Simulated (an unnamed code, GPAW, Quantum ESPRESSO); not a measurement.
# Angle-resolved view of monolayer P, part 5 of 7

How far below the vacuum do the levels of monolayer P lie, and where along the normal do they sit?

unnamed code, Quantum ESPRESSO 7.5 and GPAW 26.7.0; DFT, PBE, plane-wave PAW, default files, scalar-relativistic (the session's first sound run).

So far, ionisation potential, upper face (eV): step 3 (relaxation, PBE) 4.90; step 4 (layer-resolved bands, DOS and potential, PBE) 4.91; step 6 (Quantum ESPRESSO: planar potential) 4.91.

## 8. Quantum ESPRESSO: bands

Level of this step: DFT, PBE, plane waves, ultrasoft GBRV pseudopotentials, scalar-relativistic (Quantum ESPRESSO).

The bands are solved at chosen points on the fixed potential, and their plane-wave coefficients give each state's share by layer.

The input, bands.in:

```
&control
  calculation = 'bands'
  prefix = 'pes'
  outdir = './tmp'
  pseudo_dir = './pp'
  verbosity = 'high'
/
&system
  ibrav = 0
  nat = 4
  ntyp = 1
  ecutwfc = 40.0
  ecutrho = 200.0
  occupations = 'smearing'
  nbnd = 18
  smearing = 'fd'
  degauss = 0.00147
/
&electrons
  conv_thr = 2.4e-08
  mixing_beta = 0.3
  electron_maxstep = 120
  mixing_mode = 'local-TF'
  diago_full_acc = .true.
/
ATOMIC_SPECIES
P 30.9738 p_pbe_v1.5.uspp.F.UPF
CELL_PARAMETERS angstrom
 4.421103850 0.000000000 0.000000000
 0.000000000 3.305992952 0.000000000
 0.000000000 0.000000000 17.130768160
ATOMIC_POSITIONS crystal
P 0.417907664 0.000000000 0.561892701
P 0.082092336 0.500000000 0.561892701
P 0.917907664 0.500000000 0.438107299
P 0.582092336 0.000000000 0.438107299
K_POINTS crystal
48
 0.50000000 0.00000000 0.00000000 1
 0.45000000 0.00000000 0.00000000 1
 0.40000000 0.00000000 0.00000000 1
 0.35000000 0.00000000 0.00000000 1
 0.30000000 0.00000000 0.00000000 1
 0.25000000 0.00000000 0.00000000 1
 ! [... 40 more points ...]
 0.50000000 0.07142857 0.00000000 1
 0.50000000 0.03571429 0.00000000 1
```

Started as:

```
$ OMP_NUM_THREADS=1 mpirun -n 4 pw.x -nk 4 -in bands.in > bands.out
```

The log of the run:

```text
[banner, memory and clock lines left out]
Program PWSCF v.7.5 starts

          URL

     Atomic positions and unit cell read from directory:
     ./tmp/pes.save/

     Message from routine setup:
     using ibrav=0 with symmetry is DISCOURAGED, use correct ibrav instead

     G-vector sticks info

     bravais-lattice index     =            0
     lattice parameter (alat)  =       8.3547  a.u.
     unit-cell volume          =    1689.6863 (a.u.)^3
     number of atoms/cell      =            4
     number of atomic types    =            1
     number of electrons       =        20.00
     number of Kohn-Sham states=           18
     kinetic-energy cutoff     =      40.0000  Ry
     charge density cutoff     =     200.0000  Ry
     Exchange-correlation=  SLA  PW   PBX  PBC
                           (   1   4   3   4   0   0   0)

     celldm(1)=   8.354675  celldm(2)=   0.000000  celldm(3)=   0.000000
     celldm(4)=   0.000000  celldm(5)=   0.000000  celldm(6)=   0.000000

     crystal axes: (cart. coord. in units of alat)
               a(1) = (   1.000000   0.000000   0.000000 )
               a(2) = (   0.000000   0.747775   0.000000 )
               a(3) = (   0.000000   0.000000   3.874772 )

     reciprocal axes: (cart. coord. in units 2 pi/alat)
               b(1) = (  1.000000  0.000000  0.000000 )
               b(2) = (  0.000000  1.337300  0.000000 )
               b(3) = (  0.000000  0.000000  0.258080 )

     PseudoPot. # 1 for P  read from file:
     ./pp/p_pbe_v1.5.uspp.F.UPF
     Pseudo is Ultrasoft + core correction, Zval =  5.0
     Generated by new atomic code, or converted to UPF format
     Using radial grid of  903 points,  6 beta functions with:
                l(1) =   0
                l(2) =   0
                l(3) =   1
                l(4) =   1
                l(5) =   2
                l(6) =   2
     Q(r) pseudized with  8 coefficients,  rinner =    1.300   1.300   1.300
                                                       1.300   1.300

     atomic species   valence    mass     pseudopotential
     P                 5.00    30.97380     P ( 1.00)

      8 Sym. Ops., with inversion, found ( 4 have fractional translation)

                                    s                        frac. trans.

      isym =  1     identity

 cryst.   s( 1) = (     1          0          0      )
                  (     0          1          0      )
                  (     0          0          1      )

 cart.    s( 1) = (  1.0000000  0.0000000  0.0000000 )
                  (  0.0000000  1.0000000  0.0000000 )
                  (  0.0000000  0.0000000  1.0000000 )

      isym =  2     180 deg rotation - cart. axis [0,0,1]

 cryst.   s( 2) = (    -1          0          0      )    f =(  0.5000000 )
                  (     0         -1          0      )       (  0.5000000 )
                  (     0          0          1      )       (  0.0000000 )

 cart.    s( 2) = ( -1.0000000  0.0000000  0.0000000 )    f =(  0.5000000 )
                  (  0.0000000 -1.0000000  0.0000000 )       (  0.3738877 )
                  (  0.0000000  0.0000000  1.0000000 )       (  0.0000000 )

      isym =  3     180 deg rotation - cart. axis [0,1,0]

 cryst.   s( 3) = (    -1          0          0      )
                  (     0          1          0      )
                  (     0          0         -1      )

 cart.    s( 3) = ( -1.0000000  0.0000000  0.0000000 )
                  (  0.0000000  1.0000000  0.0000000 )
                  (  0.0000000  0.0000000 -1.0000000 )

      isym =  4     180 deg rotation - cart. axis [1,0,0]

 cryst.   s( 4) = (     1          0          0      )    f =( -0.5000000 )
                  (     0         -1          0      )       (  0.5000000 )
                  (     0          0         -1      )       (  0.0000000 )

 cart.    s( 4) = (  1.0000000  0.0000000  0.0000000 )    f =( -0.5000000 )
                  (  0.0000000 -1.0000000  0.0000000 )       (  0.3738877 )
                  (  0.0000000  0.0000000 -1.0000000 )       (  0.0000000 )

      isym =  5     inversion

 cryst.   s( 5) = (    -1          0          0      )
                  (     0         -1          0      )
                  (     0          0         -1      )

 cart.    s( 5) = ( -1.0000000  0.0000000  0.0000000 )
                  (  0.0000000 -1.0000000  0.0000000 )
                  (  0.0000000  0.0000000 -1.0000000 )

      isym =  6     inv. 180 deg rotation - cart. axis [0,0,1]

 cryst.   s( 6) = (     1          0          0      )    f =( -0.5000000 )
                  (     0          1          0      )       ( -0.5000000 )
                  (     0          0         -1      )       (  0.0000000 )

 cart.    s( 6) = (  1.0000000  0.0000000  0.0000000 )    f =( -0.5000000 )
                  (  0.0000000  1.0000000  0.0000000 )       ( -0.3738877 )
                  (  0.0000000  0.0000000 -1.0000000 )       (  0.0000000 )

      isym =  7     inv. 180 deg rotation - cart. axis [0,1,0]

 cryst.   s( 7) = (     1          0          0      )
                  (     0         -1          0      )
                  (     0          0          1      )

 cart.    s( 7) = (  1.0000000  0.0000000  0.0000000 )
                  (  0.0000000 -1.0000000  0.0000000 )
                  (  0.0000000  0.0000000  1.0000000 )

      isym =  8     inv. 180 deg rotation - cart. axis [1,0,0]

 cryst.   s( 8) = (    -1          0          0      )    f =(  0.5000000 )
                  (     0          1          0      )       ( -0.5000000 )
                  (     0          0          1      )       (  0.0000000 )

 cart.    s( 8) = ( -1.0000000  0.0000000  0.0000000 )    f =(  0.5000000 )
                  (  0.0000000  1.0000000  0.0000000 )       ( -0.3738877 )
                  (  0.0000000  0.0000000  1.0000000 )       (  0.0000000 )

   Cartesian axes

     site n.     atom                  positions (alat units)
         1        P      tau(   1) = (   0.4179077   0.0000000   2.1772059  )
         2        P      tau(   2) = (   0.0820923   0.3738877   2.1772059  )
         3        P      tau(   3) = (   0.9179077   0.3738877   1.6975658  )
         4        P      tau(   4) = (   0.5820923   0.0000000   1.6975658  )

   Crystallographic axes

     site n.     atom                  positions (cryst. coord.)
         1        P      tau(   1) = (  0.4179077  0.0000000  0.5618927  )
         2        P      tau(   2) = (  0.0820923  0.5000000  0.5618927  )
         3        P      tau(   3) = (  0.9179077  0.5000000  0.4381073  )
         4        P      tau(   4) = (  0.5820923  0.0000000  0.4381073  )

     number of k points=    48  Fermi-Dirac smearing, width (Ry)=  0.0015
[...]
k(    2) = (   0.4500000   0.0000000   0.0000000), wk =   0.0416667
        k(    3) = (   0.4000000   0.0000000   0.0000000), wk =   0.0416667
        k(    4) = (   0.3500000   0.0000000   0.0000000), wk =   0.0416667
        k(    5) = (   0.3000000   0.0000000   0.0000000), wk =   0.0416667
        k(    6) = (   0.2500000   0.0000000   0.0000000), wk =   0.0416667
        k(    7) = (   0.2000000   0.0000000   0.0000000), wk =   0.0416667
        k(    8) = (   0.1500000   0.0000000   0.0000000), wk =   0.0416667
        k(    9) = (   0.1000000   0.0000000   0.0000000), wk =   0.0416667
        k(   10) = (   0.0500000   0.0000000   0.0000000), wk =   0.0416667
        k(   11) = (   0.0000000   0.0000000   0.0000000), wk =   0.0416667
        k(   12) = (   0.0000000   0.0477607   0.0000000), wk =   0.0416667
        k(   13) = (   0.0000000   0.0955214   0.0000000), wk =   0.0416667
        k(   14) = (   0.0000000   0.1432821   0.0000000), wk =   0.0416667
        k(   15) = (   0.0000000   0.1910428   0.0000000), wk =   0.0416667
        k(   16) = (   0.0000000   0.2388035   0.0000000), wk =   0.0416667
[...]
cryst. coord.
[...]
k(   41) = (   0.5000000   0.2857143   0.0000000), wk =   0.0416667
        k(   42) = (   0.5000000   0.2500000   0.0000000), wk =   0.0416667
        k(   43) = (   0.5000000   0.2142857   0.0000000), wk =   0.0416667
        k(   44) = (   0.5000000   0.1785714   0.0000000), wk =   0.0416667
        k(   45) = (   0.5000000   0.1428571   0.0000000), wk =   0.0416667
        k(   46) = (   0.5000000   0.1071429   0.0000000), wk =   0.0416667
        k(   47) = (   0.5000000   0.0714286   0.0000000), wk =   0.0416667
        k(   48) = (   0.5000000   0.0357143   0.0000000), wk =   0.0416667

     Dense  grid:    80677 G-vectors     FFT dimensions: (  40,  30, 150)

     Smooth grid:    57755 G-vectors     FFT dimensions: (  36,  30, 135)

     The potential is recalculated from file :
     ./tmp/pes.save/charge-density

     negative rho (up, down):  2.640E-04 0.000E+00
     Starting wfcs are   16 randomized atomic wfcs +    2 random wfcs

     Band Structure Calculation
     Davidson diagonalization with overlap

     Computing kpt #:     1  of    12 on this pool

     Computing kpt #:     2  of    12 on this pool
     c_bands:  1 eigenvalues not converged

     Computing kpt #:     3  of    12 on this pool

     Computing kpt #:     4  of    12 on this pool

     Computing kpt #:     5  of    12 on this pool

     Computing kpt #:     6  of    12 on this pool

     Computing kpt #:     7  of    12 on this pool

     Computing kpt #:     8  of    12 on this pool

     Computing kpt #:     9  of    12 on this pool

     Computing kpt #:    10  of    12 on this pool

     Computing kpt #:    11  of    12 on this pool

     Computing kpt #:    12  of    12 on this pool

     ethr =  1.20E-10,  avg # of iterations = 82.0

     End of band structure calculation

          k = 0.5000 0.0000 0.0000 (  7200 PWs)   bands (ev):

   -15.2066 -15.2066  -9.8598  -9.8598  -4.3703  -4.3703  -3.8875  -3.8875
    -2.3026  -2.3026   0.7818   0.7818   2.1492   2.1492   2.3419   2.3419
     4.8284   4.8284

          k = 0.4500 0.0000 0.0000 (  7198 PWs)   bands (ev):

   -15.4202 -14.9862 -10.0849  -9.5965  -4.6346  -4.0869  -4.0324  -3.7441
    -2.7281  -1.9267   0.7185   0.7868   1.9941   2.0680   2.3496   2.5966
     4.5197   5.1283

          k = 0.4000 0.0000 0.0000 (  7189 PWs)   bands (ev):

   -15.6215 -14.7655 -10.2666  -9.3003  -4.8756  -4.1740  -3.8011  -3.6071
    -3.1647  -1.6437   0.6284   0.7378   1.7675   1.8872   2.5914   2.8468
     4.2283   4.8267

          k = 0.3500 0.0000 0.0000 (  7211 PWs)   bands (ev):

   -15.8066 -14.5523 -10.4003  -8.9772  -5.0908  -4.3081  -3.7639  -3.4814
    -3.3478  -1.5151   0.5816   0.6546   1.4464   1.8294   2.8698   3.1038
     3.9632   4.4981

          k = 0.3000 0.0000 0.0000 (  7227 PWs)   bands (ev):

   -15.9720 -14.3553 -10.4824  -8.6341  -5.2785  -4.4309  -4.1821  -3.3708
    -3.0599  -1.5851   0.5567   0.6404   1.1181   1.8191   3.1791   3.3705
     3.7311   4.1924

          k = 0.2500 0.0000 0.0000 (  7239 PWs)   bands (ev):

   -16.1154 -14.1827 -10.5127  -8.2803  -5.4375  -4.6292  -4.5394  -3.2779
    -2.7177  -1.8238   0.4568   0.7928   0.7960   1.8509   3.5079   3.5120
     3.6758   3.9108

          k = 0.2000 0.0000 0.0000 (  7267 PWs)   bands (ev):

   -16.2350 -14.0410 -10.4958  -7.9288  -5.5664  -5.0496  -4.6312  -3.2040
    -2.3655  -2.1549   0.3491   0.5019   0.9800   1.9149   3.3502   3.6569
     3.8587   3.9636

          k = 0.1500 0.0000 0.0000 (  7249 PWs)   bands (ev):

   -16.3292 -13.9332 -10.4441  -7.5989  -5.6639  -5.4188  -4.7045  -3.1488
    -2.5079  -2.0156   0.1361   0.3417   1.1531   1.9965   3.2192   3.4385
     4.2025   4.2041

          k = 0.1000 0.0000 0.0000 (  7243 PWs)   bands (ev):

[...]
4.1973   4.5226

          k = 0.0500 0.0000 0.0000 (  7249 PWs)   bands (ev):

[...]
4.1539   4.7667

          k = 0.0000 0.0000 0.0000 (  7241 PWs)   bands (ev):

[...]
4.1376   4.7821

          k = 0.0000 0.0478 0.0000 (  7231 PWs)   bands (ev):

[...]
4.1570   4.7051

          k = 0.0000 0.0955 0.0000 (  7243 PWs)   bands (ev):

[...]
4.2126   4.4846

          k = 0.0000 0.1433 0.0000 (  7251 PWs)   bands (ev):

[...]
4.1623   4.3013

          k = 0.0000 0.1910 0.0000 (  7249 PWs)   bands (ev):

[...]
3.8004   4.2699

          k = 0.0000 0.2388 0.0000 (  7263 PWs)   bands (ev):

[...]
k = 0.5000 0.3821 0.0000 (  7190 PWs)   bands (ev):

[...]
5.3964   5.3964

          k = 0.5000 0.3343 0.0000 (  7194 PWs)   bands (ev):

[...]
5.0676   5.0676

          k = 0.5000 0.2866 0.0000 (  7196 PWs)   bands (ev):

[...]
4.9773   4.9773

          k = 0.5000 0.2388 0.0000 (  7194 PWs)   bands (ev):

[...]
5.1117   5.1117

          k = 0.5000 0.1910 0.0000 (  7200 PWs)   bands (ev):

   -14.9755 -14.9755  -9.7580  -9.7580  -5.4737  -5.4737  -4.2454  -4.2454
    -2.2122  -2.2122   1.4522   1.4522   2.1618   2.1618   3.0055   3.0055
     5.1094   5.1094

          k = 0.5000 0.1433 0.0000 (  7200 PWs)   bands (ev):

   -15.0761 -15.0761  -9.7966  -9.7966  -4.9506  -4.9506  -4.2946  -4.2946
    -2.1320  -2.1320   1.3287   1.3287   2.0296   2.0296   2.6933   2.6933
     4.9920   4.9920

          k = 0.5000 0.0955 0.0000 (  7200 PWs)   bands (ev):

   -15.1485 -15.1485  -9.8300  -9.8300  -4.4539  -4.4539  -4.3333  -4.3333
    -2.1501  -2.1501   1.0834   1.0834   2.0243   2.0243   2.5143   2.5143
     4.9024   4.9024

          k = 0.5000 0.0478 0.0000 (  7188 PWs)   bands (ev):

   -15.1921 -15.1921  -9.8521  -9.8521  -4.3617  -4.3617  -4.0527  -4.0527
    -2.2420  -2.2420   0.8643   0.8643   2.0975   2.0975   2.3981   2.3981
     4.8471   4.8471

     XML data file, pseudopotentials, collected wavefunctions

```

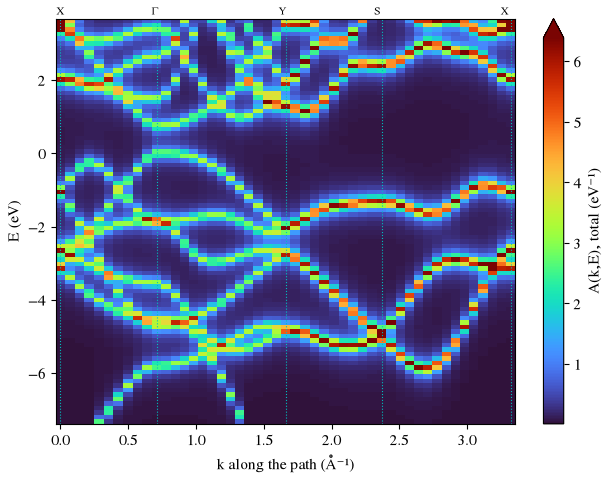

A(k,E), total over k along the path and E. Zero: valence-band maximum.

Peaks of A(k,E) at the labelled points: for each region the eleven nearest the zero at most, each over 6 % of that point's highest, and the highest may be left out; weight and spread sum the levels within three half widths or 0.3 eV, so near peaks share levels. Peaks of the spectral function, the first 40 of 72 rows:

```
point  weight on  E (eV)  A (1/eV)  weight near the peak  rms spread of levels (eV)
    X      total    -3.1     6.638                     2                          0
    X      total   -2.62     6.655                     2                          0
    X      total   -1.04     6.416                     2                          0
    X      total    2.04     6.411                     2                          0
    X      total    3.42      7.81                     4                      0.096
    X      total     3.6     7.809                     4                      0.096
    X        top    -3.1     1.553                 0.483                          0
    X        top   -2.62     0.473                 0.128                          0
    X        top   -1.04     0.615                 0.191                          0
    X        top    2.04     0.934                 0.291                          0
    X        top     3.6     1.734                 0.675                      0.083
    X     middle    -3.1     1.389                 0.422                          0
    X     middle   -2.62     1.151                 0.342                          0
    X     middle   -1.04     1.791                  0.56                          0
    X     middle    2.04      0.78                 0.243                          0
    X     middle    3.42      1.14                  0.52                      0.095
    X     middle     3.6     0.891                  0.52                      0.095
    Γ      total    -4.7     3.935                     2                      0.097
    Γ      total   -4.52      3.95                     2                      0.097
    Γ      total   -3.54     3.271                     1                          0
    Γ      total   -1.84     6.061                     2                      0.024
    Γ      total       0     3.284                     1                          0
    Γ      total    0.76     3.307                     1                          0
    Γ      total     1.5     3.306                     1                          0
    Γ      total    2.66     3.308                     1                          0
    Γ      total    3.42      3.34                     1                          0
    Γ        top   -4.68     0.448                 0.267                      0.094
    Γ        top   -4.52     0.608                 0.267                      0.094
    Γ        top   -3.54     0.187                 0.055                          0
    Γ        top   -1.86     0.797                 0.262                      0.023
    Γ        top       0     0.763                 0.234                          0
    Γ        top    0.76     0.839                 0.258                          0
    Γ        top     1.5      0.36                 0.106                          0
    Γ        top    2.66      0.35                 0.105                          0
    Γ        top    3.42     0.178                 0.046                          0
    Γ     middle    -5.8     0.945                 0.295                          0
    Γ     middle    -4.7     0.898                 0.315                      0.069
    Γ     middle   -3.54     0.699                 0.216                          0
    Γ     middle   -1.84     0.452                 0.147                      0.024
    Γ     middle       0     0.747                 0.231                          0
```

Levels are drawn here with a half width of 0.1 eV, so heights of A(k,E) don't compare between steps with other widths.

(Continued in part 6 of 7.)

[Logs are printed without paths, hosts, clocks, repeated set-up lines and the standing remarks that a program may print on its own settings, such as how far it seeks lower states.]

[Hosts, paths, dates, database ids (printed as entryN), source tags and the programs' standing remarks are cut or masked in the printed files.]

[Maps of the electrostatic potential energy from the unnamed code leave out the sawtooth potential of an applied field or a dipole correction, so their vacuum need not be flat; work functions include it.]
